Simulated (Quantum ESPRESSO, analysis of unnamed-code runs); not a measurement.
# Vibrations at H_i in Na2WO4 (Fd-3m) from displaced atoms (Quantum ESPRESSO)

Aim: the highest vibrational modes at H_i in Na2WO4 (Fd-3m), charge +1, from forces under small displacements. Model: a cell of 56 host atoms with 1 H put in.

Calculated with Quantum ESPRESSO 7.5; Quantum ESPRESSO plane-wave DFT, PBEsol, GBRV 1.5 PBEsol potentials; relaxation and finite-displacement force constants of a defect supercell.

## Step 1: Starting point

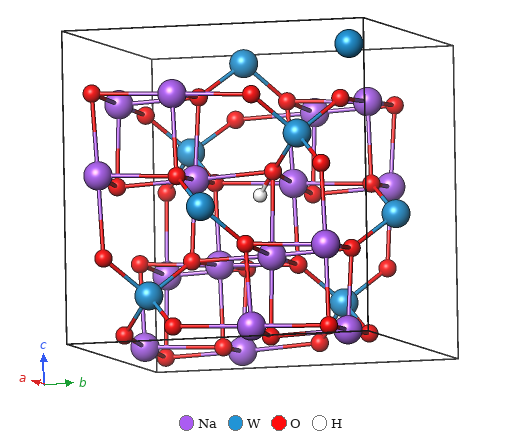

Start, viewed slightly off an axis; sodium purple, tungsten blue, oxygen red, hydrogen white. Bonds to atoms that aren't drawn are left out.

The cell holds 57 atoms: 16 Na, 8 W, 32 O and 1 H. Its edges and angles: a = 9.115 Å, b = 9.115 Å, c = 9.115 Å, α = 90.0°, β = 90.0°, γ = 90.0°. It derives from Na2WO4. Nearest the centre at fractional (0.322, 0.322, 0.322): H57 at 0.01 Å, O53 at 1.01 Å, Na1 at 1.92 Å, Na5 at 1.94 Å, Na9 at 1.96 Å, O45 at 2.73 Å, O41 at 2.76 Å, O49 at 2.78 Å. The cell carries charge +1.

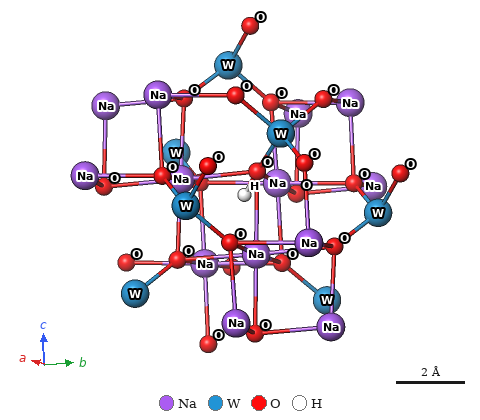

The atoms within 5 Å of the centre.

The host's cell was relaxed beforehand at this level; the supercell's shortest repeat is 9.1 Å, and it is sampled at the zone centre.

## Step 2: Relaxation

Harmonic modes want a structure without forces; the start is slightly displaced and has no symmetry.

The input, pw.in:

```
&CONTROL
  calculation = 'relax'
  prefix = 'pwscf'
  outdir = './tmp'
  pseudo_dir = './pseudo'
  tprnfor = .true.
  disk_io = 'low'
  nstep = 90
  forc_conv_thr = 0.00047
  etot_conv_thr = 0.0001
/
&SYSTEM
  ibrav = 0
  A = 9.11466658
  nat = 57
  ntyp = 4
  ecutwfc = 45
  ecutrho = 360
  nbnd = 232
  occupations = 'smearing'
  smearing = 'fd'
  degauss = 0.00073499
  tot_charge = 1
  nosym = .true.
/
&ELECTRONS
  conv_thr = 6d-08
  electron_maxstep = 100
  mixing_beta = 0.5
/
&IONS
  ion_dynamics = 'bfgs'
/
ATOMIC_SPECIES
Na    22.9898 na_pbesol_v1.5.uspp.F.UPF
W    183.8400 w_pbesol_v1.2.uspp.F.UPF
O     15.9990 o_pbesol_v1.2.uspp.F.UPF
H      1.0080 h_pbesol_v1.4.uspp.F.UPF
CELL_PARAMETERS alat
   1.0000000002    0.0000000000    0.0000000000
   0.0000000000    1.0000000002    0.0000000000
   0.0000000000    0.0000000000    1.0000000002
ATOMIC_POSITIONS alat
Na     0.1250020245    0.3754916454    0.3745488516
Na     0.1235343537    0.8742517488    0.8733680482
Na     0.6250989784    0.3772055913    0.8741899763
Na     0.6239788850    0.8758061329    0.3755873288
Na     0.3751734802    0.1234687295    0.3749518604
Na     0.3761442600    0.6227878272    0.8742469022
Na     0.8718711593    0.1228778087    0.8719690582
Na     0.8746131109    0.6229141644    0.3754464196
Na     0.3752579652    0.3746923680    0.1208581704
Na     0.3741134736    0.8749201822    0.6251864726
Na     0.8724818569    0.3742137619    0.6233896520
Na     0.8736688973    0.8767459202    0.1236710408
Na     0.1249464791    0.1264554398    0.1240395692
Na     0.1248161722    0.6251817909    0.6251049657
Na     0.6229839267    0.1251253039    0.6272362148
Na     0.6224538653    0.6264142856    0.1251964209
W      0.2489443327    0.2532920841    0.7512544504
W      0.2480263312    0.7501226314    0.2509490577
W      0.7496893215    0.2511238650    0.2498905325
W      0.7510980890    0.7523673757    0.7488880633
W      0.0003343051   -0.0007624649    0.5002094456
W     -0.0019537651    0.4990466439   -0.0003228796
W      0.5014790951    0.0018846910   -0.0021781287
W      0.4986922577    0.5010646086    0.4967210763
O      0.3628568038    0.1362208481    0.6384496218
O      0.3647535936    0.6358424583    0.1357743881
O      0.8632072958    0.1388882243    0.1356765528
O      0.8631192756    0.6369612088    0.6361822014
O      0.1360562826    0.3617856226    0.6363619923
O      0.1356509518    0.8655381378    0.1374557404
O      0.6363412201    0.3647189962    0.1358216301
O      0.6381124368    0.8636101561    0.6373410251
O      0.1342565311    0.1369514842    0.8608407659
O      0.1330314138    0.6358798759    0.3621380319
O      0.6366509348    0.1400751474    0.3622502758
O      0.6353541297    0.6367189863    0.8644303938
O      0.3633287307    0.3632801427    0.8647750849
O      0.3644746537    0.8619179226    0.3634887334
O      0.8636771137    0.3618836775    0.3640466591
O      0.8622071038    0.8652187716    0.8639362440
O      0.3865279298    0.1126463921    0.1134238509
O      0.3830932686    0.6117570907    0.6142161723
O      0.8828779771    0.1150123100    0.6107454974
O      0.8876263223    0.6122276133    0.1149010321
O      0.1138345533    0.3838517901    0.1156747702
O      0.1159916634    0.8862726632    0.6131682633
O      0.6133559542    0.3847761507    0.6154269905
O      0.6127256103    0.8862967142    0.1123135197
O      0.1125887190    0.1115162957    0.3884497162
O      0.1133654652    0.6152086636    0.8864028865
O      0.6124762677    0.1130814213    0.8854589864
O      0.6136321454    0.6130014708    0.3858873772
O      0.3841122388    0.3850531324    0.3891030394
O      0.3852763102    0.8846462369    0.8869360960
O      0.8886969051    0.3839880715    0.8860377940
O      0.8853407899    0.8834828498    0.3875904265
H      0.3222274184    0.3223835719    0.3210279216
K_POINTS gamma
```

Launch:

```console
OMP_NUM_THREADS=1 mpirun -n 8 pw.x -in pw.in > pw.out
```

The log of the run:

```text
[shortened: banners, details of potentials and solvers, and blank lines are left out]
     gamma-point specific algorithms are used
     one sub-group per band group will be used
     scalapack distributed-memory algorithm (size of sub-group:  2*  2 procs)
     bravais-lattice index     =            0
     lattice parameter (alat)  =      17.2242  a.u.
     unit-cell volume          =    5109.9772 (a.u.)^3
     number of atoms/cell      =           57
     number of atomic types    =            4
     number of electrons       =       448.00
     number of Kohn-Sham states=          232
     kinetic-energy cutoff     =      45.0000  Ry
     charge density cutoff     =     360.0000  Ry
     scf convergence threshold =      6.0E-08
     mixing beta               =       0.5000
     number of iterations used =            8  plain     mixing
     energy convergence thresh.=      1.0E-04
     force convergence thresh. =      4.7E-04
     Exchange-correlation= SLA  PW   PSX  PSC
                           (   1   4  10   8   0   0   0)
     nstep                     =           90
     crystal axes: (cart. coord. in units of alat)
               a(1) = (   1.000000   0.000000   0.000000 )
               a(2) = (   0.000000   1.000000   0.000000 )
               a(3) = (   0.000000   0.000000   1.000000 )
     PseudoPot. # 1 for Na read from file:
     na_pbesol_v1.5.uspp.F.UPF
     Pseudo is Ultrasoft, Zval =  9.0
[...]
PseudoPot. # 2 for W  read from file:
     w_pbesol_v1.2.uspp.F.UPF
     Pseudo is Ultrasoft + core correction, Zval = 14.0
[...]
PseudoPot. # 3 for O  read from file:
     o_pbesol_v1.2.uspp.F.UPF
     Pseudo is Ultrasoft + core correction, Zval =  6.0
[...]
PseudoPot. # 4 for H  read from file:
     h_pbesol_v1.4.uspp.F.UPF
     Pseudo is Ultrasoft, Zval =  1.0
     atomic species   valence    mass     pseudopotential
     Na                9.00    22.98980     Na( 1.00)
     W                14.00   183.84000     W ( 1.00)
     O                 6.00    15.99900     O ( 1.00)
     H                 1.00     1.00800     H ( 1.00)
     No symmetry found
     site n.     atom                  positions (alat units)
         1        Na     tau(   1) = (   0.1250020   0.3754916   0.3745489  )
         2        Na     tau(   2) = (   0.1235344   0.8742517   0.8733680  )
         3        Na     tau(   3) = (   0.6250990   0.3772056   0.8741900  )
         4        Na     tau(   4) = (   0.6239789   0.8758061   0.3755873  )
[...]
number of k points=     1  Fermi-Dirac smearing, width (Ry)=  0.0007
                       cart. coord. in units 2pi/alat
        k(    1) = (   0.0000000   0.0000000   0.0000000), wk =   2.0000000
     Dense  grid:   294841 G-vectors     FFT dimensions: ( 108, 108, 108)
     Smooth grid:   104173 G-vectors     FFT dimensions: (  75,  75,  75)
     Check: negative core charge=   -0.000001
     starting charge     448.0946, renormalised to     448.0000
     Self-consistent Calculation
     iteration #  1     ecut=    45.00 Ry     beta= 0.50
     total energy              =   -3822.78003304 Ry
     estimated scf accuracy    <      21.08222311 Ry
     iteration #  2     ecut=    45.00 Ry     beta= 0.50
     total energy              =   -3825.69538164 Ry
     estimated scf accuracy    <      35.21255644 Ry
     iteration #  3     ecut=    45.00 Ry     beta= 0.50
     total energy              =   -3831.66611708 Ry
     estimated scf accuracy    <       0.69582250 Ry
[...]
c_bands:  1 eigenvalues not converged
[...]
estimated scf accuracy    <       0.00119591 Ry
     iteration # 10     ecut=    45.00 Ry     beta= 0.50
     total energy              =   -3831.83735482 Ry
     estimated scf accuracy    <       0.00023946 Ry
[... 642 further cycles ...]
     iteration #  7     ecut=    45.00 Ry     beta= 0.50
     total energy              =   -3832.00906496 Ry
     estimated scf accuracy    <          1.5E-09 Ry
     iteration #  8     ecut=    45.00 Ry     beta= 0.50
     End of self-consistent calculation
          k = 0.0000 0.0000 0.0000 ( 13001 PWs)   bands (ev):
   -69.3197 -68.9014 -68.5913 -68.5678 -68.5532 -68.5358 -68.4913 -68.4831
   -43.8952 -43.7648 -43.7585 -43.7533 -43.7520 -43.6994 -43.6933 -43.6495
   -43.6347 -43.6327 -43.6286 -43.6173 -43.6070 -43.6008 -43.5965 -43.5886
   -33.8145 -33.7678 -33.7481 -33.3836 -33.3504 -33.3396 -33.0561 -33.0458
[...]
the Fermi energy is     4.7387 ev
!    total energy              =   -3832.00906496 Ry
     estimated scf accuracy    <          1.5E-10 Ry
     smearing contrib. (-TS)   =       0.00000000 Ry
     internal energy E=F+TS    =   -3832.00906496 Ry
     The total energy is F=E-TS. E is the sum of the following terms:
     one-electron contribution =   -1920.76622447 Ry
     hartree contribution      =    1130.32235680 Ry
     xc contribution           =    -784.15663386 Ry
     ewald contribution        =   -2257.40856343 Ry
     convergence has been achieved in   8 iterations
     Forces acting on atoms (cartesian axes, Ry/au):
     atom    1 type  1   force =     0.00008067   -0.00003517   -0.00011887
     atom    2 type  1   force =    -0.00002047   -0.00002247    0.00005271
     atom    3 type  1   force =     0.00013217    0.00005303   -0.00033738
     atom    4 type  1   force =     0.00010351   -0.00022657   -0.00002160
[...]
Total force =     0.001764     Total SCF correction =     0.000037
     Energy error            =      7.4E-06 Ry
     Gradient error          =      7.0E-04 Ry/Bohr
     number of scf cycles    =  67
     number of bfgs steps    =  63
     energy             old  =   -3832.0090575372 Ry
     energy             new  =   -3832.0090649587 Ry
     CASE: energy            _new < energy            _old
     new trust radius        =       0.0022463238 bohr
     new conv_thr            =       0.0000000006 Ry
ATOMIC_POSITIONS (alat)
Na               0.1182043859        0.3702163118        0.3713080529
Na               0.1205927444        0.8740592092        0.8749994234
Na               0.6202193272        0.3755917820        0.8821810737
Na               0.6257146419        0.8763541866        0.3793972154
[...]
Check: negative core charge=   -0.000001
     Self-consistent Calculation
     iteration #  1     ecut=    45.00 Ry     beta= 0.50
     total energy              =   -3832.00906915 Ry
     estimated scf accuracy    <       0.00000509 Ry
     iteration #  2     ecut=    45.00 Ry     beta= 0.50
     total energy              =   -3832.00906968 Ry
     estimated scf accuracy    <       0.00000090 Ry
     iteration #  3     ecut=    45.00 Ry     beta= 0.50
     total energy              =   -3832.00906986 Ry
     estimated scf accuracy    <       0.00000033 Ry
[...]
estimated scf accuracy    <       0.00000001 Ry
     iteration #  6     ecut=    45.00 Ry     beta= 0.50
     total energy              =   -3832.00906992 Ry
     estimated scf accuracy    <          1.3E-09 Ry
     iteration #  7     ecut=    45.00 Ry     beta= 0.50
     total energy              =   -3832.00906992 Ry
     estimated scf accuracy    <          7.9E-10 Ry
     iteration #  8     ecut=    45.00 Ry     beta= 0.50
     End of self-consistent calculation
          k = 0.0000 0.0000 0.0000 ( 13001 PWs)   bands (ev):
   -69.3200 -68.9004 -68.5913 -68.5679 -68.5535 -68.5354 -68.4914 -68.4834
   -43.8955 -43.7649 -43.7587 -43.7524 -43.7515 -43.6985 -43.6946 -43.6488
   -43.6340 -43.6325 -43.6288 -43.6179 -43.6068 -43.6019 -43.5972 -43.5890
   -33.8149 -33.7681 -33.7485 -33.3828 -33.3492 -33.3385 -33.0560 -33.0456
[...]
the Fermi energy is     4.7386 ev
!    total energy              =   -3832.00906992 Ry
     estimated scf accuracy    <          1.5E-10 Ry
     smearing contrib. (-TS)   =       0.00000000 Ry
     internal energy E=F+TS    =   -3832.00906992 Ry
     The total energy is F=E-TS. E is the sum of the following terms:
     one-electron contribution =   -1920.77062490 Ry
     hartree contribution      =    1130.32439478 Ry
     xc contribution           =    -784.15704777 Ry
     ewald contribution        =   -2257.40579203 Ry
     convergence has been achieved in   8 iterations
     Forces acting on atoms (cartesian axes, Ry/au):
     atom    1 type  1   force =     0.00001734    0.00000535   -0.00013126
     atom    2 type  1   force =     0.00004392   -0.00003091    0.00001855
     atom    3 type  1   force =     0.00003380    0.00003567   -0.00024941
     atom    4 type  1   force =     0.00009142   -0.00020453   -0.00006717
[...]
Total force =     0.001180     Total SCF correction =     0.000037
     Energy error            =      5.0E-06 Ry
     Gradient error          =      2.8E-04 Ry/Bohr
     bfgs converged in  68 scf cycles and  64 bfgs steps
     (criteria: energy <  1.0E-04 Ry, force <  4.7E-04 Ry/Bohr)
     End of BFGS Geometry Optimization
     Final energy             =   -3832.0090699235 Ry
Begin final coordinates
ATOMIC_POSITIONS (alat)
Na               0.1182043859        0.3702163118        0.3713080529
Na               0.1205927444        0.8740592092        0.8749994234
Na               0.6202193272        0.3755917820        0.8821810737
Na               0.6257146419        0.8763541866        0.3793972154
[...]
End final coordinates
   JOB DONE.
```

Wall time 33 min (8 MPI ranks of Arm Neoverse V1, shared host); peak memory 2.8 GiB.

Relaxation path (22 of 68):

```csv
step,energy less that of the first step (eV)
0,0.0000
3,-0.7553
6,-1.2023
10,-1.2859
13,-1.3231
16,-1.3624
19,-1.4028
22,-1.4873
26,-1.5654
29,-1.6715
32,-1.7634
35,-1.9188
38,-2.0911
41,-2.2079
45,-2.2842
48,-2.3132
51,-2.3229
54,-2.3290
57,-2.3321
61,-2.3342
64,-2.3350
67,-2.3352
```

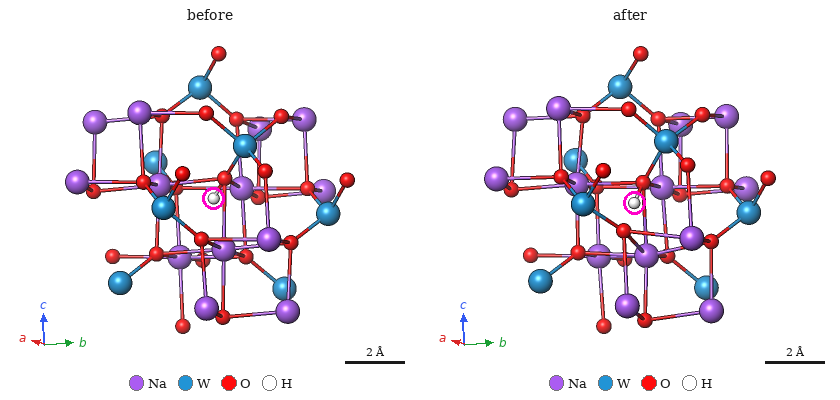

Before and after: the atoms that start within 5 Å of the centre. H57, which moves most, is ringed if it is among them.

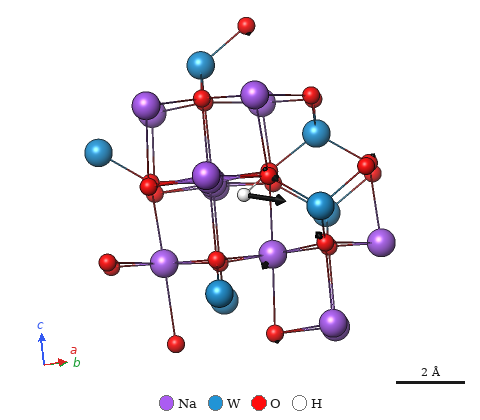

Displacements in the relaxation near the centre, scaled; the longest in the cell stands for 1.69 Å.

The atoms that moved most (Å):

```csv
atom,dx,dy,dz,length
H57,1.584,0.454,-0.385,1.692
O31,-0.256,-0.016,0.267,0.371
Na9,-0.273,-0.021,-0.234,0.361
O53,0.264,-0.017,-0.239,0.356
O52,0.066,0.057,0.123,0.151
O35,0.016,-0.078,0.115,0.139
O37,-0.005,0.037,-0.125,0.131
O45,-0.125,-0.024,-0.003,0.127
```

From the first step to the last the energy fell by 2.335 eV, and the largest move was 1.69 Å (H57).

## Step 3: Displaced atoms

Forces at +u and −u give one row of force constants by a central difference; the threshold is tighter, since small differences of forces are read.

4 atoms, the light atom and those nearest to it (Na9, O31, O53 and H57) are moved by ±0.015 Å along x, y and z, one at a time: 24 runs. The first:

The input, pw.in:

```
&CONTROL
  calculation = 'scf'
  prefix = 'pwscf'
  outdir = './tmp'
  pseudo_dir = './pseudo'
  tprnfor = .true.
  disk_io = 'low'
/
&SYSTEM
  ibrav = 0
  A = 9.11466658
  nat = 57
  ntyp = 4
  ecutwfc = 45
  ecutrho = 360
  nbnd = 232
  occupations = 'smearing'
  smearing = 'fd'
  degauss = 0.00073499
  tot_charge = 1
  nosym = .true.
/
&ELECTRONS
  conv_thr = 1d-09
  electron_maxstep = 100
  mixing_beta = 0.5
  startingpot = 'file'
  startingwfc = 'file'
/
ATOMIC_SPECIES
Na    22.9898 na_pbesol_v1.5.uspp.F.UPF
W    183.8400 w_pbesol_v1.2.uspp.F.UPF
O     15.9990 o_pbesol_v1.2.uspp.F.UPF
H      1.0080 h_pbesol_v1.4.uspp.F.UPF
CELL_PARAMETERS alat
   1.0000000002    0.0000000000    0.0000000000
   0.0000000000    1.0000000002    0.0000000000
   0.0000000000    0.0000000000    1.0000000002
ATOMIC_POSITIONS alat
Na     0.1182043859    0.3702163118    0.3713080528
Na     0.1205927444    0.8740592092    0.8749994234
[... 2 atom lines left out ...]
Na     0.3691133668    0.1120393576    0.3718599482
[... 3 atom lines left out ...]
Na     0.3469183852    0.3723921575    0.0951511686
[... 31 atom lines left out ...]
O      0.3795004022    0.1161881817    0.1146271057
[... 11 atom lines left out ...]
O      0.4130551714    0.3832088581    0.3628777194
[... 3 atom lines left out ...]
H      0.4960159901    0.3722062681    0.2788309795
K_POINTS gamma
```

The log of the run:

```text
[shortened: banners, details of potentials and solvers, and blank lines are left out]
[banner, memory and clock lines left out]
     gamma-point specific algorithms are used
     one sub-group per band group will be used
     bravais-lattice index     =            0
     lattice parameter (alat)  =      17.2242  a.u.
     unit-cell volume          =    5109.9772 (a.u.)^3
     number of atoms/cell      =           57
     number of atomic types    =            4
     number of electrons       =       448.00
     number of Kohn-Sham states=          232
     kinetic-energy cutoff     =      45.0000  Ry
     charge density cutoff     =     360.0000  Ry
     scf convergence threshold =      1.0E-09
     mixing beta               =       0.5000
     number of iterations used =            8  plain     mixing
     Exchange-correlation= SLA  PW   PSX  PSC
                           (   1   4  10   8   0   0   0)
     crystal axes: (cart. coord. in units of alat)
[...]
Check: negative core charge=   -0.000001
     The initial density is read from file :
     ./tmp/pwscf.save/charge-density
     Self-consistent Calculation
     iteration #  1     ecut=    45.00 Ry     beta= 0.50
     total energy              =   -3832.00860304 Ry
     estimated scf accuracy    <       0.07687596 Ry
     iteration #  2     ecut=    45.00 Ry     beta= 0.50
[...]
total energy              =   -3832.00903353 Ry
     estimated scf accuracy    <          1.6E-09 Ry
     iteration # 13     ecut=    45.00 Ry     beta= 0.50
[...]
k = 0.0000 0.0000 0.0000 ( 13001 PWs)   bands (ev):
   -69.3216 -68.9044 -68.5907 -68.5621 -68.5531 -68.5368 -68.4911 -68.4838
[...]
the Fermi energy is     4.7405 ev
!    total energy              =   -3832.00903353 Ry
     estimated scf accuracy    <          3.6E-10 Ry
[...]
convergence has been achieved in  13 iterations
     Forces acting on atoms (cartesian axes, Ry/au):
     atom    1 type  1   force =     0.00011534    0.00001052   -0.00032054
[...]
Total force =     0.003496     Total SCF correction =     0.000062
```

Wall time 39 s (8 MPI ranks); peak memory 2.8 GiB; 5.1 min of CPU time.

Force on H57 when it is itself moved (eV/Å):

```csv
move,Fx,Fy,Fz
−x,0.1383,-0.0158,-0.0634
+x,-0.1403,0.0096,0.0421
−y,-0.0199,0.0598,0.0261
+y,0.0053,-0.0635,-0.0296
−z,-0.0501,0.0238,0.1503
+z,0.0554,-0.0319,-0.1677
```

The 24 runs took 14 min together.

## Step 4: The modes

The force constants among the moved atoms are symmetrised, corrected on the diagonal by the sum over all atoms, weighted by the masses and diagonalised.

Frequencies (cm⁻¹): 190, 227, 235, 236, 256, 280, 340, 679, 731, 1018, 1338, 2025.

The highest, neighbours within 1.3 cm⁻¹ together:

```csv
mode (cm⁻¹),modes,mostly on,share
2025,1,H57,0.91
1338,1,H57,0.97
1018,1,H57,0.92
731,1,O31,0.85
679,1,O53,0.86
340,1,2 O atoms,0.92
280,1,O31,0.78
256,1,2 O atoms,0.91
```

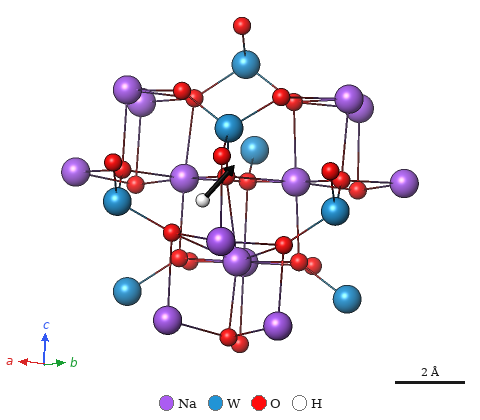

Displacements in the mode at 2025 cm⁻¹; arrows are exaggerated.

With one mass changed (modes that lie mostly on that atom and can be followed):

```csv
atom,new mass (u),mode (cm⁻¹),with the new mass (cm⁻¹),old over new
H57,2.014,2025,1496,1.353
H57,2.014,1338,965,1.387
H57,2.014,1018,778,1.308
```

## Step 5: What came out

- atoms displaced: 4
- highest modes: 2025, 1338, 1018, 731 cm⁻¹
- highest mode lies on: H57, share 0.91

In words: The highest mode lies at 2025 cm⁻¹, with a share of 0.91 on H57. In the relaxed cell the nearest neighbours of H57 are O53 at 1.08 Å, O31 at 1.46 Å and Na9 at 2.17 Å. A mass of 2.01 u on H57 moves the 2025 cm⁻¹ mode to 1496 cm⁻¹, a ratio of 1.353 against 1.414 for the atom alone on a fixed wall. The host's spectrum isn't part of this session; modes inside it are discrete here only because the other atoms are held. The runs told in this session's steps took 47 min of wall time together, on 8 MPI ranks. Limits: harmonic modes at zero temperature, one cell at the zone centre, and PBEsol's own bond lengths, which move frequencies by a few per cent; hydrogen in a bridge or a short hydrogen bond is strongly anharmonic, and modes on the outer displaced atoms depend on the cut.

[Logs are printed without paths, hosts, clocks, repeated set-up lines and the standing remarks that a program may print on its own settings, such as how far it seeks lower states.]

[Hosts, paths, dates, database ids (printed as entryN), source tags and the programs' standing remarks are cut or masked in the printed files.]
